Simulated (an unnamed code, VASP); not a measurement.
## PrBi: VASP beside the unnamed code

Wanted: the spread between two codes on one cell, functional and k mesh.

Program: the unnamed code. Level of theory: plane waves, with VASP 6.6.1 beside it; relaxation of cell and atoms at PBEsol. Results are calculated unless marked as measured.

The database entry behind the starting cell differs from later determinations by our own check (0.1 to 0.3 % short, probably kX units), so it need not match the best structure at ambient conditions.

In doubt: a part-filled 4f shell, where there is one, can sit in one of many states, so energies may not be the lowest and differences between runs may mislead; derivatives with an open 4f shell can jump between states, which bears on forces and vibrations.

## Step 1: The starting structure

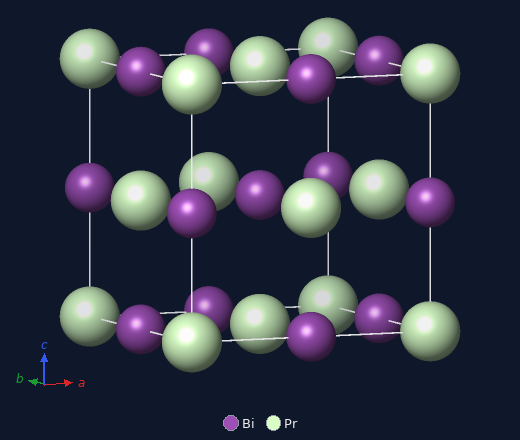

The starting structure, seen slightly off an axis (bismuth purple, praseodymium light green). This picture shows the conventional cell, with its axes. Some periodic images of atoms are drawn too.

## Step 2: unnamed code: relaxation of cell and atoms, PBEsol

The unnamed code runs on its default PAW (the set named soft_2) files.

The relaxed volume is the usual yardstick between codes: its relative difference is about their pressure difference at one cell divided by the bulk modulus.

input.yaml

```yaml
crystal:
  lattice:
    - [0.0, 3.224, 3.224]
    - [3.224, 0.0, 3.224]
    - [3.224, 3.224, 0.0]
  atoms:
    - { symbol: Bi, position: [0.5, 0.5, 0.5] }
    - { symbol: Pr, position: [0.0, 0.0, 0.0], spin: 2.0 }
hamiltonian:
  xc: pbesol
  pseudopotentials: { kind: paw }
magnetization:
  spin_polarized: true
kpoints:
  mp_grid: { grid: [12, 12, 12] }
scf:
  occupations: { method: methfessel_paxton, width: 0.15 }
relax:
  f_tol: 0.01
  max_steps: 60
  cell: { stress_tol: 0.05 }
output:
  forces: true
  stress: true
  write_density: true
  write_potential: true
  elf: true
  volumetric_format: npy
```

Command:

```
dft run input.yaml --threads 4 --pin off --max-ram 9216MiB --backend cpu --events-out ev --progress --plain --runs-dir out
```

Numbers of over 12 decimals in the logs are rounded to 6 here.

Log:

```text
Warning: where an SCF of this run starts from atoms to list the orders of its open shells, Pr (site 1, from 0) starts with 2.02 μB on its 4f shell, in the place of the 2.00 μB that the deck gives it: an open f shell starts with all that it can hold by Hund's first rule. To start from spheres of the given moment, type scf.initial_density.shell_occupations: []
band count auto-derived: 23 (N_el = 28.0; filled up to band 14; 19 by the electrons, moments and atoms)
Engine: dft, aarch64-unknown-linux-gnu
Pseudopotentials: kind: paw
Pseudopotential: Bi, paw, valence charge 15, recommended cutoff 420 eV (normal), Bi.paw
Pseudopotential: Pr, paw, valence charge 13, recommended cutoff 420 eV (normal), Pr.paw
Functional definition: PBEsol
  exchange = pbesol_x
  correlation = pbesol_c
Crystal: 2 atoms, lattice volume = 67.022 Å³
Basis set: ecut = 420 eV, 1363 PW (Γ), exchange–correlation on 64×64×64 points (8 copies of the dense FFT grid, shifted against one another)
Bands: 23, of which v1, the nominal top of the filled ones, is band 14 counted from 1 (13 counted from 0)
Symmetry: 48 space group operations
Space group: Fm-3m (ITA 225), of the structure as read, at distance tolerance 4.1e-5 Å
Magnetic group: BNS 225.116 (UNI 1618), of the structure as read, at distance tolerance 4.1e-5 Å
k-points: 72 of 1728
Non-local potential: Bi, projectors of the file, l = 0: 2, l = 1: 2, l = 2: 2, l = 3: 2
Non-local potential: Pr, projectors of the file, l = 0: 3, l = 1: 2, l = 2: 2, l = 3: 3
PAW form: soft (Blöchl's): semilocal exchange-correlation on the pseudo side does not see the compensation charge
PAW frozen core: Bi, regenerated for the run's functional, and the local potential with it (the file was generated under x = pbe(κ = 0.804, μ = 0.219515), c = pbe(β = 0.066725))
PAW frozen core: Pr, regenerated for the run's functional, and the local potential with it (the file was generated under x = pbe(κ = 0.804, μ = 0.219515), c = pbe(β = 0.066725))
PAW one-centre angular grid: Bi, 590 points (default); XC on 64 Gauss nodes
PAW one-centre angular grid: Pr, 590 points (default); XC on 64 Gauss nodes
Initial density: superposition of atomic densities (chi_scale 0.1, normalization cell, long waves kept (reshape's long-wave potential 0.00 eV rms))
Starting moments: Σ|m| = 2 μB on 1 of 2 sites
Initial wavefunctions: pseudopotential atomic-orbital guess
Functional: x = pbesol(κ = 0.804, μ = 0.123457), c = pbesol(β = 0.046)
SCF iter   1: F=—  HF=-19085.197918 eV  |F-HF|=—  |Δ(HF+E_count)|=         —  Δρ=3.74e-2 (↑3.74e-2 ↓3.08e-2)  dr2=2.32e0  dr2_m=4.68e-1  M=2.075 μB ∫|m|=2.193 μB  β_m=0.30  ethr=3.10e-3  ⟨swp⟩=5.2  Hψ=13281  notcnv=0
Mixer restart at iter 1: flushing history
preconditioner: auto → Kerker (q_TF=auto, 2.359 Å⁻¹)  [metal: Δε(μ)=0.000 eV  Ē_g=14.828 eV  σ=0.150 eV  W_gap=0.00  n_scr=14 (ndim 8)  ℏωp=23.1 eV  f_vac=0.000  D(μ)=18.29/eV (n_scr^D=410)]
spin=Collinear: Kerker preconditioning applied to the charge; magnetization (m = ρ↑ − ρ↓) channel mixes plain (no charge-response kernel on spin).
SCF iter   2: F=—  HF=-19085.127813 eV  |F-HF|=—  |Δ(HF+E_count)|=   7.01e-2  Δρ=2.53e-2 (↑2.53e-2 ↓2.11e-2)  dr2=1.07e0  dr2_m=2.15e-1  M=2.046 μB ∫|m|=2.186 μB  β_m=0.58  ethr=3.10e-3  ⟨swp⟩=2.6  Hψ=6602  notcnv=0  defer=195
SCF iter   3: F=—  HF=-19085.132430 eV  |F-HF|=—  |Δ(HF+E_count)|=   4.62e-3  Δρ=7.91e-3 (↑7.91e-3 ↓3.23e-3)  dr2=5.58e-2  dr2_m=9.33e-3  M=2.022 μB ∫|m|=2.205 μB  β_m=0.79  ethr=3.10e-3  ⟨swp⟩=2.9  Hψ=7055  notcnv=0  defer=200
SCF iter   4: F=—  HF=-19085.170280 eV  |F-HF|=—  |Δ(HF+E_count)|=   3.79e-2  Δρ=3.58e-3 (↑3.58e-3 ↓1.16e-3)  dr2=5.25e-3  dr2_m=1.91e-3  M=2.021 μB ∫|m|=2.208 μB  β_m=0.89  ethr=1.99e-4  ⟨swp⟩=2.0  Hψ=7130  notcnv=0  defer=195
SCF iter   5: F=—  HF=-19085.175209 eV  |F-HF|=—  |Δ(HF+E_count)|=   4.93e-3  Δρ=5.84e-4 (↑5.84e-4 ↓3.77e-4)  dr2=7.91e-4  dr2_m=2.96e-5  M=2.026 μB ∫|m|=2.204 μB  β_m=0.85  ethr=1.88e-5  ⟨swp⟩=2.0  Hψ=5723  notcnv=0  defer=195
SCF iter   6: F=—  HF=-19086.028729 eV  |F-HF|=—  |Δ(HF+E_count)|=         —  Δρ=2.73e-2 (↑2.73e-2 ↓4.35e-4)  dr2=6.20e-2  dr2_m=1.16e-1  M=2.022 μB ∫|m|=2.201 μB  β_m=1.00  ethr=2.83e-6  ⟨swp⟩=3.0  Hψ=4651  notcnv=0  defer=195
Mixer restart at iter 6: flushing history
SCF iter   7: F=—  HF=-19085.166229 eV  |F-HF|=—  |Δ(HF+E_count)|=   8.62e-1  Δρ=2.17e-3 (↑2.17e-3 ↓6.23e-4)  dr2=1.96e-3  dr2_m=6.12e-4  M=2.025 μB ∫|m|=2.216 μB  β_m=0.85  ethr=1.79e-4  ⟨swp⟩=2.0  Hψ=6430  notcnv=0  defer=196
SCF iter   8: F=—  HF=-19085.166282 eV  |F-HF|=—  |Δ(HF+E_count)|=   5.32e-5  Δρ=6.92e-4 (↑6.92e-4 ↓2.39e-4)  dr2=3.36e-4  dr2_m=5.55e-5  M=2.021 μB ∫|m|=2.211 μB  β_m=0.75  ethr=6.98e-6  ⟨swp⟩=2.0  Hψ=6512  notcnv=0  defer=196
SCF iter   9: F=—  HF=-19085.166213 eV  |F-HF|=—  |Δ(HF+E_count)|=         —  Δρ=2.13e-4 (↑2.13e-4 ↓1.14e-4)  dr2=2.17e-5  dr2_m=2.03e-6  M=2.022 μB ∫|m|=2.213 μB  ethr=1.20e-6  ⟨swp⟩=2.0  Hψ=6495  notcnv=0  defer=194
Mixer restart at iter 9: flushing history
SCF iter  10: F=—  HF=-19085.177709 eV  |F-HF|=—  |Δ(HF+E_count)|=         —  Δρ=2.82e-4 (↑2.82e-4 ↓1.95e-4)  dr2=2.09e-4  dr2_m=5.89e-6  M=2.025 μB ∫|m|=2.202 μB  β_m=0.75  ethr=2.83e-6  ⟨swp⟩=5.0  Hψ=9782  notcnv=0  defer=166
[...]
Mixer restart at iter 13: flushing history
iteration 13: the input's own smearing fills from here on; a Gaussian of 0.15 eV has filled iterations ahead of it
SCF iter  14: F=—  HF=-19085.128134 eV  |F-HF|=—  |Δ(HF+E_count)|=   1.40e-4  S|Δr|=    0.00e0  Δρ=5.83e-4 (↑5.83e-4 ↓5.74e-5)  dr2=2.89e-4  dr2_m=4.41e-5  M=2.025 μB ∫|m|=2.211 μB  β_m=0.72  ethr=3.86e-8  ⟨swp⟩=2.0  Hψ=5392  notcnv=0  defer=166
SCF iter  15: F=—  HF=-19085.128150 eV  |F-HF|=—  |Δ(HF+E_count)|=   1.57e-5  S|Δr|=    0.00e0  Δρ=6.31e-4 (↑6.31e-4 ↓5.03e-5)  dr2=3.33e-4  dr2_m=5.41e-5  M=2.021 μB ∫|m|=2.204 μB  β_m=0.54  ethr=3.86e-8  ⟨swp⟩=2.8  Hψ=6190  notcnv=0  defer=166
SCF iter  16: F=—  HF=-19085.128108 eV  |F-HF|=—  |Δ(HF+E_count)|=   4.20e-5  S|Δr|=    0.00e0  Δρ=2.87e-5 (↑2.87e-5 ↓8.57e-6)  dr2=7.25e-7  dr2_m=1.55e-7  M=2.024 μB ∫|m|=2.208 μB  β_m=0.77  ethr=3.86e-8  ⟨swp⟩=2.0  Hψ=5397  notcnv=0  defer=166
SCF iter  17: F=-19085.128108 eV  HF=-19085.128108 eV  |F-HF|=2.46e-8  |Δ(HF+E_count)|=   2.70e-7  S|Δr|=    0.00e0  Δρ=5.50e-6 (↑5.50e-6 ↓1.68e-6)  dr2=4.24e-8  dr2_m=3.25e-9  M=2.024 μB ∫|m|=2.209 μB  ethr=3.57e-10  ⟨swp⟩=7.0  Hψ=20078  notcnv=0
SCF 1 converged in 17 iterations: F = -19085.128108 eV  dr2 = 4.24e-8
  greatest PAW one-centre occupation: 0.989 electrons in one spin orbital (limit 2), on the Pr atom at site 1 (counted from 0), in its partial waves of l = 0
relax step   1: F+E_penalty+E_count = -19085.12810835 eV  Δ(F+E_penalty+E_count) = +0.000e0 eV  max|allowed force component| = 3.057e-29 eV/Å  Δτ_max = 0.0000 Å  P = -0.520 GPa  Ω = 67.022 Å³  (17 SCF iters, dr2 threshold 1.00e-7 eV, accepted)
[...]
relax step   2: F+E_penalty+E_count = -19085.12937454 eV  Δ(F+E_penalty+E_count) = -1.266e-3 eV  max|allowed force component| = 2.327e-29 eV/Å  Δτ_max = 0.0000 Å  P = +0.219 GPa  Ω = 65.987 Å³  energy of the carried Pulay correction = +2.605e-4 eV  (6 SCF iters, dr2 threshold 2.00e-7 eV, accepted)
[...]
relax step   3: F+E_penalty+E_count = -19085.12949999 eV  Δ(F+E_penalty+E_count) = -1.255e-4 eV  max|allowed force component| = 7.810e-29 eV/Å  Δτ_max = 0.0000 Å  P = -0.005 GPa  Ω = 66.290 Å³  energy of the carried Pulay correction = +1.837e-4 eV  (5 SCF iters, dr2 threshold 1.20e-7 eV, accepted)
[...]
relax step   4: F+E_penalty+E_count = -19085.12931307 eV  Δ(F+E_penalty+E_count) = +1.869e-4 eV  max|allowed force component| = 2.850e-28 eV/Å  Δτ_max = 0.0000 Å  P = -0.006 GPa  Ω = 66.290 Å³  stress off target by 5.57e-3 GPa  SCF on the basis re-selected at this cell (its energy is not comparable with the rows above)  (8 SCF iters)
basis re-selected at this cell: Δ(F+E_penalty+E_count) = +1.869e-4 eV, ΔP = -0.001 GPa vs the last step (what re-selecting the basis moved, of the pressure what is left beyond the Pulay correction that the steps carried, after the strain that the cell walked since its last selection, with what the two solves' SCF thresholds leave and, on support functions, any second-order correction that the steps lacked; it is no m [...]
SCF converged after 8 iterations
Stability not checked: this state was not tested for a lower state beside it, because cold or Methfessel-Paxton smearing, or corrected tetrahedra, fill the levels in a way that the test cannot read (fill_not_monotonic; see scf.lower_state_search)
Magnetization: 2.0202 μB (15.0101 up, 12.9899 down)
Absolute magnetization: 2.2032 μB (∫|ρ↑−ρ↓|, with the PAW one-centre terms)
Spin contamination: 0.0404 ħ² per cell (⟨S²⟩ above its minimum at these occupations)
Per-site moments (μB) at R_I (Å): [(-0.072229, 1.325044), (2.046664, 1.325044)]
Free energy (F): -19085.129313 eV
Harris-Foulkes:  -19085.129313 eV  (|F-HF|=0.00e0)
Internal energy: -19085.108859 eV  (E = F + TS)
E sigma→0 (E₀):  -19085.124200 eV
Entropy (-TS):   -0.020454 eV (-10.227 meV/atom)
Fermi energy:    10.968113 eV
Step filling:    the computed levels leave a gap of 0.0010 eV = 0.0 smearing widths at the electron count; against every level under it full and every level over it empty, smearing changes F+E_penalty+E_count by -2.196 meV and its σ→0 estimate by +2.917 meV
--- Per-component energies (eV) ---
  E_band       = -114.920322
  E_kinetic    = 646.894202
  E_local      = -2137.942841  (includes V_loc(G=0)·N_el)
  E_nonlocal   = 626.455024
  E_hartree    = 714.711322
  E_xc         = -371.176541
  E_vxc        = -387.735216  (∫ρ·V_xc dr)
  E_paw        = -16063.692820  (= ΣΔE_a)
  E_vpaw       = -292.013694  (= ΣTr[D̂ρ^β])
  E_aug_tail   = -0.000476  (compensation charges beyond the density's cutoff)
  E_ewald      = -2500.741967
  E_core_change = 0.385238  (= ΣΔE_core)
  E_smearing   = -0.020454  (= −TS)
  E_closure    = 0.000000  (closes the sum)
  Σ components = -19085.129313   (vs F -19085.129313, Δ=0.00e0)
--- Forces (eV/Å), atoms counted from 1 ---
  atom   1  Bi    -0.00000000     0.00000000     0.00000000
  atom   2  Pr    -0.00000000     0.00000000     0.00000000
  max |Σ_I F_I| component: 5.74e-28 eV/Å
--- Stress (GPa, compression-positive) ---
       -0.005566      -0.000000      -0.000000
       -0.000000      -0.005566      -0.000000
       -0.000000      -0.000000      -0.005566
  P = ⅓ Tr σ = -0.0056 GPa (-0.056 kbar)
--- Band table (eV; the first three rows and the last of 144) ---
  k-point 0 ↑: bands = [... 10 lower, 10.6746, 10.6746, 10.6746, 10.9752, 10.9752, 10.9752, 11.4077, 12.2526, ... 5 higher]
  k-point 1 ↑: bands = [... 10 lower, 10.4468, 10.5978, 10.5978, 10.9637, 10.9637, 10.9756, 11.3949, 11.9062, ... 5 higher]
  k-point 2 ↑: bands = [... 10 lower, 9.7514, 10.3542, 10.3542, 10.9371, 10.9371, 10.9768, 11.3450, 11.6049, ... 5 higher]
  k-point 71 ↓: bands = [... 10 lower, 9.1977, 9.4674, 9.4674, 12.1929, 12.1929, 12.3341, 12.4011, 12.6284, ... 5 higher]
--- Relaxed structure (3 steps of the walk, 3 accepted, 1 SCFs on fresh bases) ---
  F+E_penalty+E_count = -19085.12931307 eV   max|allowed force component| = 2.850e-28 eV/Å   (the final SCF, on the basis selected at the relaxed cell)
  cell:  # Å, volume = 66.2902 Å³
    - [0, 3.212229, 3.212229]
    - [3.212229, 0, 3.212229]
    - [3.212229, 3.212229, 0]
  atoms:
    - { symbol: Bi, position: [0.500000, 0.500000, 0.500000] }
    - { symbol: Pr, position: [0, 0, 0] }
```

Wall time 16 s (4 threads of Arm Neoverse V1, shared host); peak memory 0.5 GiB.

[end of part 1 of 2]

[Lines on the potential files, build, host, timing and source positions are cut from VASP's logs without a mark.]

[Logs are printed without paths, hosts, clocks, repeated set-up lines and the standing remarks that a program may print on its own settings, such as how far it seeks lower states.]

[Hosts, paths, dates, database ids (printed as entryN), source tags and the programs' standing remarks are cut or masked in the printed files.]
